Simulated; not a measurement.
# LiF (Fm-3m): Si_Li, q = +2

How does the lattice of LiF (Fm-3m) respond to Si_Li at charge +2, and which states lie at the filling edge? The model is a cell of 54 host atoms with 1 Li taken out and 1 Si put in.

Method: plane-wave PAW DFT, PBEsol; relaxation and single points of a defect supercell at fixed charge in a uniform background.

## 1. The starting structure

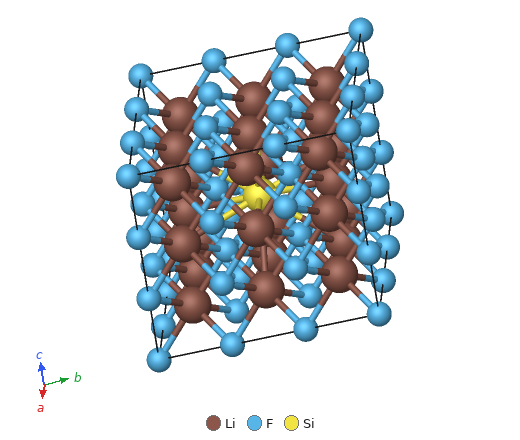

The starting structure, seen slightly off an axis (lithium brown, fluorine blue, silicon yellow). Bonds to atoms that aren't drawn are left out. Some periodic images of atoms are drawn too.

The cell holds 54 atoms: 26 Li, 27 F and 1 Si. Cell: a = 8.499 Å, b = 8.499 Å, c = 8.499 Å, α = 60.0°, β = 60.0°, γ = 60.0°. It derives from LiF (space group Fm-3m). Nearest the centre at fractional (0.667, 0.667, 0.333): Si51 at 0.00 Å, F28 at 2.00 Å, F34 at 2.00 Å, F32 at 2.00 Å, F44 at 2.00 Å, F46 at 2.00 Å, F50 at 2.00 Å, Li13 at 2.83 Å. The cell carries charge +2.

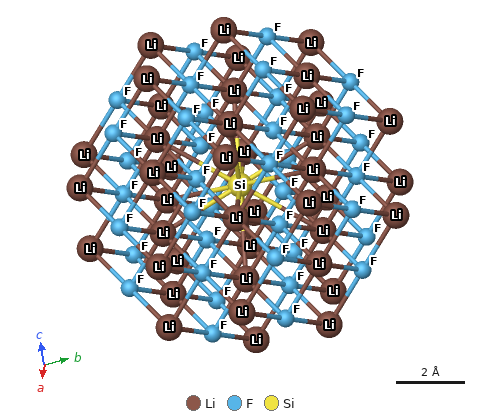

The atoms within 5 Å of the centre.

Screening for the image-charge correction: ε∞ = 2.09, ε0 = 9.46, from a response run on this crystal (DFPT, PBEsol) at that run's own cell.

The cell's shortest repeat is 8.5 Å.

Spin is on, and the cell's moment is fixed at 1 μB.

## 2. Relaxation, PBEsol

Each atom starts 0.05 Å or so off its site in a random direction: a symmetric start keeps its symmetry, and would miss off-centre moves and Jahn–Teller distortions. Forces are taken at one point at (¼, ¼, ¼). The cell holds 2 electrons fewer than the neutral one, with a uniform background that keeps it neutral on the whole. The electron count is odd, so at least one spin is unpaired; this run locks the moment at 1 μB.

File qp2_M1.relax/input.yaml:

```yaml
crystal:
  lattice:
    - [0.0, 6.00988155, 6.00988155]
    - [6.00988155, 0.0, 6.00988155]
    - [6.00988155, 6.00988155, 0.0]
  atoms:
    - { symbol: Li, position: [0.0, 0.0, 0.0] }
    - { symbol: F, position: [0.16666667, 0.16666667, 0.16666667] }
    - { symbol: Li, position: [0.0, 0.0, 0.33333333] }
    - { symbol: F, position: [0.16666667, 0.16666667, 0.5] }
    - { symbol: Li, position: [0.0, 0.0, 0.66666667] }
    - { symbol: F, position: [0.16666667, 0.16666667, 0.83333333] }
    - { symbol: Li, position: [0.0, 0.33333333, 0.0] }
    - { symbol: F, position: [0.16666667, 0.5, 0.16666667] }
    - { symbol: Li, position: [0.0, 0.33333333, 0.33333333] }
    - { symbol: F, position: [0.16666667, 0.5, 0.5] }
    - { symbol: Li, position: [0.0, 0.33333333, 0.66666667] }
    - { symbol: F, position: [0.16666667, 0.5, 0.83333333] }
    - { symbol: Li, position: [0.0, 0.66666667, 0.0] }
    - { symbol: F, position: [0.16666667, 0.83333333, 0.16666667] }
    - { symbol: Li, position: [0.0, 0.66666667, 0.33333333] }
    - { symbol: F, position: [0.16666667, 0.83333333, 0.5] }
    - { symbol: Li, position: [0.0, 0.66666667, 0.66666667] }
    - { symbol: F, position: [0.16666667, 0.83333333, 0.83333333] }
    - { symbol: Li, position: [0.33333333, 0.0, 0.0] }
    - { symbol: F, position: [0.5, 0.16666667, 0.16666667] }
    - { symbol: Li, position: [0.33333333, 0.0, 0.33333333] }
    - { symbol: F, position: [0.5, 0.16666667, 0.5] }
    - { symbol: Li, position: [0.33333333, 0.0, 0.66666667] }
    - { symbol: F, position: [0.5, 0.16666667, 0.83333333] }
    - { symbol: Li, position: [0.33333333, 0.33333333, 0.0] }
    - { symbol: F, position: [0.5, 0.5, 0.16666667] }
    - { symbol: Li, position: [0.33333333, 0.33333333, 0.33333333] }
    - { symbol: F, position: [0.5, 0.5, 0.5] }
    - { symbol: Li, position: [0.33333333, 0.33333333, 0.66666667] }
    - { symbol: F, position: [0.5, 0.5, 0.83333333] }
    - { symbol: Li, position: [0.33333333, 0.66666667, 0.0] }
    - { symbol: F, position: [0.5, 0.83333333, 0.16666667] }
    - { symbol: Li, position: [0.33333333, 0.66666667, 0.33333333] }
    - { symbol: F, position: [0.5, 0.83333333, 0.5] }
    - { symbol: Li, position: [0.33333333, 0.66666667, 0.66666667] }
    - { symbol: F, position: [0.5, 0.83333333, 0.83333333] }
    - { symbol: Li, position: [0.66666667, 0.0, 0.0] }
    - { symbol: F, position: [0.83333333, 0.16666667, 0.16666667] }
    - { symbol: Li, position: [0.66666667, 0.0, 0.33333333] }
    - { symbol: F, position: [0.83333333, 0.16666667, 0.5] }
    - { symbol: Li, position: [0.66666667, 0.0, 0.66666667] }
    - { symbol: F, position: [0.83333333, 0.16666667, 0.83333333] }
    - { symbol: Li, position: [0.66666667, 0.33333333, 0.0] }
    - { symbol: F, position: [0.83333333, 0.5, 0.16666667] }
    - { symbol: Li, position: [0.66666667, 0.33333333, 0.33333333] }
    - { symbol: F, position: [0.83333333, 0.5, 0.5] }
    - { symbol: Li, position: [0.66666667, 0.33333333, 0.66666667] }
    - { symbol: F, position: [0.83333333, 0.5, 0.83333333] }
    - { symbol: Li, position: [0.66666667, 0.66666667, 0.0] }
    - { symbol: F, position: [0.83333333, 0.83333333, 0.16666667] }
    - { symbol: Si, position: [0.66666667, 0.66666667, 0.33333333] }
    - { symbol: F, position: [0.83333333, 0.83333333, 0.5] }
    - { symbol: Li, position: [0.66666667, 0.66666667, 0.66666667] }
    - { symbol: F, position: [0.83333333, 0.83333333, 0.83333333] }
  host:
    repeats: [3, 3, 3]
    atoms:
      - { symbol: Li, position: [0.0, 0.0, 0.0] }
      - { symbol: F, position: [0.5, 0.5, 0.5] }
total_charge: 2
basis:
  ecutwfc: 420
  xc_grid: 2
hamiltonian:
  xc: pbesol
  pseudopotentials: { kind: paw, paw: { folder: soft_1 }, xc_functional: pbe }
kpoints:
  mp_grid: { grid: [1, 1, 1], shift: [0.25, 0.25, 0.25] }
magnetization:
  spin_polarized: true
  initial_magnetization: 1
  spin_locking: { lock_magnetization: hard }
scf:
  occupations: { method: fixed }
  max_iter: 100
output:
  forces: true
  charged_corrections:
    epsilon: 2.09
    static_epsilon: 9.46
    defect_position: [0.666667, 0.666667, 0.333333]
relax:
  f_tol: 0.02
  max_steps: 80
  random_displacement: { amplitude: 0.05, seed: 1626 }
checkpoint:
  write: "../qp2_M1.relax.run"
  compress: false
  write_wavefunctions: true
  write_every: 100000
```

The run is started by

```bash
$ dft run input.yaml --threads 4 --pin off --max-ram 7536MiB --backend cpu --events-out ev --progress --plain --runs-dir out
```

Numbers of over 12 decimals in the logs are rounded to 6 here.

Log:

```text
[... repeated set-up lines and file paths are left out, and long positions are rounded to six places ...]
Engine: dft, x86_64-unknown-linux-gnu
Pseudopotentials: kind: paw
Pseudopotential: Li, paw, valence charge 3, recommended cutoff 420 eV (normal), soft_1/Li.paw
Pseudopotential: F, paw, valence charge 7, recommended cutoff 420 eV (normal), soft_1/F.paw
Pseudopotential: Si, paw, valence charge 4, recommended cutoff 420 eV (normal), soft_1/Si.paw
Functional definition: PBEsol
  exchange = pbesol_x
  correlation = pbesol_c
Crystal: 54 atoms, lattice volume = 434.138 Å³
Basis set: ecut = 420 eV, 8441 PW (Γ), exchange–correlation on 120×120×120 points (8 copies of the dense FFT grid, shifted against one another)
Bands: 189, of which v1, the nominal top of the filled ones, is band 135 counted from 1 (134 counted from 0)
Symmetry: 1 space group operations
k-points: 1
Non-local potential: Li, projectors of the file, l = 0: 3, l = 1: 2, l = 2: 1
Non-local potential: F, projectors of the file, l = 0: 2, l = 1: 2, l = 2: 1
Non-local potential: Si, projectors of the file, l = 0: 2, l = 1: 2, l = 2: 1
PAW form: soft (Blöchl's): semilocal exchange-correlation on the pseudo side does not see the compensation charge
PAW frozen core: F, regenerated for the run's functional, and the local potential with it (the file was generated under x = pbe(κ = 0.804, μ = 0.219515), c = pbe(β = 0.066725))
PAW frozen core: Si, regenerated for the run's functional, and the local potential with it (the file was generated under x = pbe(κ = 0.804, μ = 0.219515), c = pbe(β = 0.066725))
PAW one-centre angular grid: Li, 110 points (default); XC on 64 Gauss nodes
PAW one-centre angular grid: F, 110 points (default); XC on 64 Gauss nodes
PAW one-centre angular grid: Si, 110 points (default); XC on 64 Gauss nodes
Initial density: superposition of atomic densities (chi_scale 0.1, normalization cell, long waves kept (reshape's long-wave potential 0.03 eV rms))
Starting moments: Σ|m| = 1 μB on 54 of 54 sites
Initial wavefunctions: pseudopotential atomic-orbital guess
Functional: x = pbesol(κ = 0.804, μ = 0.123457), c = pbesol(β = 0.046)
SCF iter   1: F=—  HF=-27599.854396 eV  |F-HF|=—  |Δ(HF+E_count)|=         —  Δρ=3.54e-2 (↑2.86e-2 ↓3.54e-2)  dr2=1.57e1  dr2_m=1.54e-1  M=1.000 μB ∫|m|=1.014 μB  β_m=0.30  ethr=3.10e-3  ⟨swp⟩=5.0  Hψ=1150  notcnv=0  defer=92
preconditioner: auto → Resta (q_TF=auto, 2.519 Å⁻¹)  ε∞=3.2  [insulator: Δε(μ)=2.758 eV  Ē_g=15.225 eV  n_scr=112 (ndim 8)  ℏωp=22.8 eV  f_vac=0.000  ε∞_Penn≈3.2]
spin=Collinear: Resta preconditioning applied to the charge; magnetization (m = ρ↑ − ρ↓) channel mixes plain (no charge-response kernel on spin).
SCF iter   2: F=—  HF=-27599.661356 eV  |F-HF|=—  |Δ(HF+E_count)|=   1.93e-1  Δρ=2.57e-2 (↑2.12e-2 ↓2.57e-2)  dr2=8.44e0  dr2_m=9.55e-2  M=1.000 μB ∫|m|=1.018 μB  β_m=0.65  ethr=3.10e-3  ⟨swp⟩=2.0  Hψ=402  notcnv=0  defer=101
SCF iter   3: F=—  HF=-27599.845537 eV  |F-HF|=—  |Δ(HF+E_count)|=   1.84e-1  Δρ=6.95e-3 (↑6.51e-3 ↓6.95e-3)  dr2=6.37e-1  dr2_m=6.13e-4  M=1.000 μB ∫|m|=1.035 μB  β_m=0.59  ethr=3.10e-3  ⟨swp⟩=3.0  Hψ=571  notcnv=0  defer=102
SCF iter   4: F=—  HF=-27599.683284 eV  |F-HF|=—  |Δ(HF+E_count)|=   1.62e-1  Δρ=1.79e-3 (↑1.79e-3 ↓1.73e-3)  dr2=5.95e-2  dr2_m=3.98e-4  M=1.000 μB ∫|m|=1.038 μB  β_m=0.79  ethr=2.37e-4  ⟨swp⟩=2.0  Hψ=618  notcnv=0  defer=102
SCF iter   5: F=—  HF=-27599.686508 eV  |F-HF|=—  |Δ(HF+E_count)|=   3.22e-3  Δρ=6.74e-4 (↑6.74e-4 ↓6.31e-4)  dr2=4.93e-3  dr2_m=1.33e-5  M=1.000 μB ∫|m|=1.039 μB  β_m=0.86  ethr=2.21e-5  ⟨swp⟩=2.5  Hψ=502  notcnv=0  defer=105
SCF iter   6: F=—  HF=-27599.687285 eV  |F-HF|=—  |Δ(HF+E_count)|=   7.77e-4  Δρ=4.28e-4 (↑4.15e-4 ↓4.28e-4)  dr2=1.83e-3  dr2_m=9.38e-6  M=1.000 μB ∫|m|=1.038 μB  β_m=0.71  ethr=1.83e-6  ⟨swp⟩=2.0  Hψ=557  notcnv=0  defer=105
SCF iter   7: F=—  HF=-27599.686848 eV  |F-HF|=—  |Δ(HF+E_count)|=   4.37e-4  Δρ=9.69e-5 (↑9.69e-5 ↓8.43e-5)  dr2=8.69e-5  dr2_m=4.69e-6  M=1.000 μB ∫|m|=1.038 μB  β_m=0.85  ethr=6.82e-7  ⟨swp⟩=2.0  Hψ=498  notcnv=0  defer=105
SCF iter   8: F=-27599.686889 eV  HF=-27599.686894 eV  |F-HF|=5.30e-6  |Δ(HF+E_count)|=   4.56e-5  Δρ=3.16e-5 (↑3.16e-5 ↓3.14e-5)  dr2=9.78e-6  dr2_m=1.63e-8  M=1.000 μB ∫|m|=1.039 μB  ethr=3.72e-9  ⟨swp⟩=2.0  Hψ=1077  notcnv=0
SCF 1 converged in 8 iterations: F = -27599.686889 eV  dr2 = 9.78e-6
  greatest PAW one-centre occupation: 1.000 electrons in one spin orbital (limit 2), on the Li atom at site 26 (counted from 0), in its partial waves of l = 0
relax step   1: F+E_penalty+E_count = -27599.68688855 eV  Δ(F+E_penalty+E_count) = +0.000e0 eV  max|allowed force component| = 1.499e0 eV/Å  Δτ_max = 0.0000 Å  (8 SCF iters, dr2 threshold 1.00e-5 eV, accepted)
[... the SCF cycles and remarks between the steps are left out from here to the last step ...]
relax step   2: F+E_penalty+E_count = -27600.88091178 eV  Δ(F+E_penalty+E_count) = -1.194e0 eV  max|allowed force component| = 9.420e-1 eV/Å  Δτ_max = 0.0833 Å  (5 SCF iters, dr2 threshold 1.00e-4 eV, accepted)
relax step   3: F+E_penalty+E_count = -27601.43963963 eV  Δ(F+E_penalty+E_count) = -5.587e-1 eV  max|allowed force component| = 6.130e-1 eV/Å  Δτ_max = 0.1897 Å  (6 SCF iters, dr2 threshold 5.55e-5 eV, accepted)
relax step   4: F+E_penalty+E_count = -27601.47552556 eV  Δ(F+E_penalty+E_count) = -3.589e-2 eV  max|allowed force component| = 4.742e-1 eV/Å  Δτ_max = 0.0993 Å  (5 SCF iters, dr2 threshold 1.00e-4 eV, accepted)
relax step   5: F+E_penalty+E_count = -27601.52034293 eV  Δ(F+E_penalty+E_count) = -4.482e-2 eV  max|allowed force component| = 8.153e-1 eV/Å  Δτ_max = 0.2000 Å  (6 SCF iters, dr2 threshold 9.52e-5 eV, accepted)
relax step   6: F+E_penalty+E_count = -27601.53412663 eV  Δ(F+E_penalty+E_count) = -1.378e-2 eV  max|allowed force component| = 2.032e-1 eV/Å  Δτ_max = 0.1224 Å  (6 SCF iters, dr2 threshold 1.00e-4 eV, accepted)
relax step   7: F+E_penalty+E_count = -27601.54931040 eV  Δ(F+E_penalty+E_count) = -1.518e-2 eV  max|allowed force component| = 6.183e-1 eV/Å  Δτ_max = 0.2000 Å  (8 SCF iters, dr2 threshold 2.58e-6 eV, accepted)
relax step   8: F+E_penalty+E_count = -27601.57278917 eV  Δ(F+E_penalty+E_count) = -2.348e-2 eV  max|allowed force component| = 1.375e-1 eV/Å  Δτ_max = 0.0668 Å  (6 SCF iters, dr2 threshold 2.39e-5 eV, accepted)
relax step   9: F+E_penalty+E_count = -27601.59551893 eV  Δ(F+E_penalty+E_count) = -2.273e-2 eV  max|allowed force component| = 8.317e-2 eV/Å  Δτ_max = 0.1092 Å  (8 SCF iters, dr2 threshold 1.18e-6 eV, accepted)
relax step  10: F+E_penalty+E_count = -27601.59762370 eV  Δ(F+E_penalty+E_count) = -2.105e-3 eV  max|allowed force component| = 2.895e-2 eV/Å  Δτ_max = 0.0146 Å  (6 SCF iters, dr2 threshold 4.32e-7 eV, accepted)
SCF iter   1: F=—  HF=-27601.597127 eV  |F-HF|=—  |Δ(HF+E_count)|=         —  Δρ=1.76e-4 (↑1.50e-4 ↓1.76e-4)  dr2=1.67e-4  dr2_m=1.04e-5  M=1.000 μB ∫|m|=1.028 μB  β_m=0.30  ethr=6.06e-7  ⟨swp⟩=4.0  Hψ=707  notcnv=0  defer=105
SCF iter   2: F=—  HF=-27601.597159 eV  |F-HF|=—  |Δ(HF+E_count)|=   3.21e-5  Δρ=1.25e-4 (↑1.07e-4 ↓1.25e-4)  dr2=8.87e-5  dr2_m=5.36e-6  M=1.000 μB ∫|m|=1.028 μB  β_m=0.65  ethr=6.21e-8  ⟨swp⟩=1.0  Hψ=394  notcnv=0  defer=100
SCF iter   3: F=—  HF=-27601.597780 eV  |F-HF|=—  |Δ(HF+E_count)|=   6.21e-4  Δρ=1.11e-5 (↑1.10e-5 ↓1.11e-5)  dr2=1.23e-6  dr2_m=1.89e-8  M=1.000 μB ∫|m|=1.028 μB  β_m=0.64  ethr=3.30e-8  ⟨swp⟩=2.0  Hψ=504  notcnv=0  defer=100
SCF iter   4: F=—  HF=-27601.597780 eV  |F-HF|=—  |Δ(HF+E_count)|=   3.84e-8  Δρ=5.25e-6 (↑4.40e-6 ↓5.25e-6)  dr2=2.01e-7  dr2_m=1.04e-8  M=1.000 μB ∫|m|=1.028 μB  β_m=0.73  ethr=4.57e-10  ⟨swp⟩=2.0  Hψ=486  notcnv=0  defer=100
SCF iter   5: F=-27601.597780 eV  HF=-27601.597780 eV  |F-HF|=7.19e-9  |Δ(HF+E_count)|=   8.49e-8  Δρ=1.40e-6 (↑1.40e-6 ↓1.38e-6)  dr2=1.99e-8  dr2_m=6.16e-10  M=1.000 μB ∫|m|=1.028 μB  ethr=3.72e-11  ⟨swp⟩=3.0  Hψ=874  notcnv=0
SCF 11 converged in 5 iterations: F = -27601.597780 eV  dr2 = 1.99e-8
relax step  11: F+E_penalty+E_count = -27601.59777965 eV  Δ(F+E_penalty+E_count) = -1.559e-4 eV  max|allowed force component| = 4.214e-3 eV/Å  Δτ_max = 0.0039 Å  (5 SCF iters, accepted)
NSCF: frozen V_eff on 1 k-points
the band table was solved once a step of the walk had ended and its energy, with any forces and stress, was formed, with the checks that follow a solve (1841 applications of the Hamiltonian). They found nothing against the state; [...]
SCF converged after 5 iterations
Magnetization: 1.0000 μB (135.0000 up, 134.0000 down)
Absolute magnetization: 1.0294 μB (∫|ρ↑−ρ↓|, with the PAW one-centre terms)
Spin contamination: 0.0014 ħ² per cell (⟨S²⟩ above its minimum at these occupations)
Per-site moments (μB) at R_I (Å): [(0.000814305, 0.798340), (-0.000146496, 0.768278), (8.526388521358147e-5, 0.828054), [... 51 left out ...]
Free energy (F): -27601.597780 eV
Harris-Foulkes:  -27601.597780 eV  (|F-HF|=7.19e-9)
Internal energy: -27601.597780 eV  (E = F + TS)
E sigma→0 (E₀):  -27601.597780 eV
Fermi energy:    6.286366 (↑ 6.286366, ↓ 1.365880) eV
--- Per-component energies (eV) ---
  E_band       = -3022.561170
  E_kinetic    = 5835.476153
  E_local      = -17480.558782  (includes V_loc(G=0)·N_el)
  E_nonlocal   = 1876.971479
  E_hartree    = 6076.517262
  E_xc         = -2350.482390
  E_vxc        = -3011.974479  (∫ρ·V_xc dr)
  E_paw        = -6437.053342  (= ΣΔE_a)
  E_vpaw       = -2395.540542  (= ΣTr[D̂ρ^β])
  E_aug_tail   = 0.026100  (compensation charges beyond the density's cutoff)
  E_ewald      = -15123.671773
  E_core_change = 1.177513  (= ΣΔE_core)
  E_smearing   = -0.000000  (= −TS)
  E_closure    = -0.000000  (closes the sum)
  E_deformation_potential = 31.969018  (in the stress; not in F)
  Σ components = -27601.597780   (vs F -27601.597780, Δ=0.00e0)
--- Forces (eV/Å), atoms counted from 1 ---
  atom   1  Li     0.00199096     0.00009336    -0.00169527
  atom   2  F      0.00072592     0.00114014     0.00025258
  [... 25 atoms left out ...]
  atom  28  F      0.00242995     0.00318326    -0.00128751
  [... 3 atoms left out ...]
  atom  32  F      0.00105158    -0.00197152     0.00380853
  [... 1 atom left out ...]
  atom  34  F      0.00295673     0.00245538    -0.00030564
  atom  35  Li    -0.00231294    -0.00075123    -0.00023610
  [... 8 atoms left out ...]
  atom  44  F     -0.00111236    -0.00071633     0.00054919
  [... 1 atom left out ...]
  atom  46  F      0.00230587     0.00056134    -0.00080359
  atom  47  Li    -0.00077834     0.00048557    -0.00061296
  [... 2 atoms left out ...]
  atom  50  F     -0.00004299    -0.00190498     0.00045571
  atom  51  Si    -0.00275520    -0.00130512    -0.00064914
  [... 1 atom left out ...]
  atom  53  Li    -0.00183241    -0.00037965     0.00081744
  [... 1 atom left out ...]
  max |Σ_I F_I| component: 1.93e-5 eV/Å
--- Charged-cell corrections in eV (Makov–Payne, q = +2.000 e, ε = 9.460) ---
  F (periodic)     = -27601.597780  (uncorrected; the corrections below are reported, never added to it)
  E_corr1          = +1.161237  (monopole, q²α_M/2εL)
  F Makov-Payne    = -27600.436542  (F + E_corr1; no measured alignment; for a localised charge, not one spread in a band: unchecked)
  no potential alignment in this run, which stands beside a crystal: run the host's input off dft write-host-input, and read the two finished runs by dft place-levels (neither reads a slab, a wire or a sheet, whose cell leaves a vacuum)
--- Band table (eV) ---
  k-point 0 ↑: bands = ["-38.8450", "-38.8104", "-38.8079", "-38.7822", [... 181 left out ...] "18.4763", "18.4843", "18.5282", "18.6357"]
  k-point 0 ↓: bands = ["-38.8443", "-38.8097", "-38.8070", "-38.7815", [... 181 left out ...] "18.5331", "18.5676", "18.5763", "18.6823"]
--- Relaxed structure (11 steps of the walk, 11 accepted, 0 SCFs on fresh bases) ---
  F+E_penalty+E_count = -27601.59777965 eV   max|allowed force component| = 4.214e-3 eV/Å
  atoms:
    - { symbol: Li, position: [0.007694, 0.003101, -0.006776] }
    - { symbol: F, position: [0.174301, 0.158452, 0.162724] }
    [... 25 atoms left out ...]
    - { symbol: F, position: [0.505645, 0.523355, 0.495352] }
    [... 3 atoms left out ...]
    - { symbol: F, position: [0.505572, 0.827329, 0.191468] }
    [... 1 atom left out ...]
    - { symbol: F, position: [0.518236, 0.814607, 0.482643] }
    - { symbol: Li, position: [0.312553, 0.664735, 0.688361] }
    [... 8 atoms left out ...]
    - { symbol: F, position: [0.858230, 0.474701, 0.142858] }
    [... 1 atom left out ...]
    - { symbol: F, position: [0.809589, 0.523345, 0.494735] }
    - { symbol: Li, position: [0.666517, 0.317478, 0.683111] }
    [... 2 atoms left out ...]
    - { symbol: F, position: [0.809585, 0.826721, 0.191483] }
    - { symbol: Si, position: [0.661511, 0.671229, 0.339267] }
    [... 1 atom left out ...]
    - { symbol: Li, position: [0.668134, 0.664852, 0.688383] }
    [... 1 atom left out ...]
```

Wall time 87 s (4 threads of Intel Xeon Platinum 8375C at 2.90GHz (Ice Lake), shared host); peak memory 1.2 GiB.

(Continued in part 2 of 2.)

[Logs are printed without paths, hosts, clocks, repeated set-up lines and the standing remarks that a program may print on its own settings, such as how far it seeks lower states.]

[Hosts, paths, dates, database ids (printed as entryN), source tags and the programs' standing remarks are cut or masked in the printed files.]

[A defect's name tells the site on which it was built; relaxed atoms can leave that site.]

[For some hosts the program warned that the k-mesh of the response run may be too coarse for force constants and the static dielectric constant; such warnings are not shown here.]
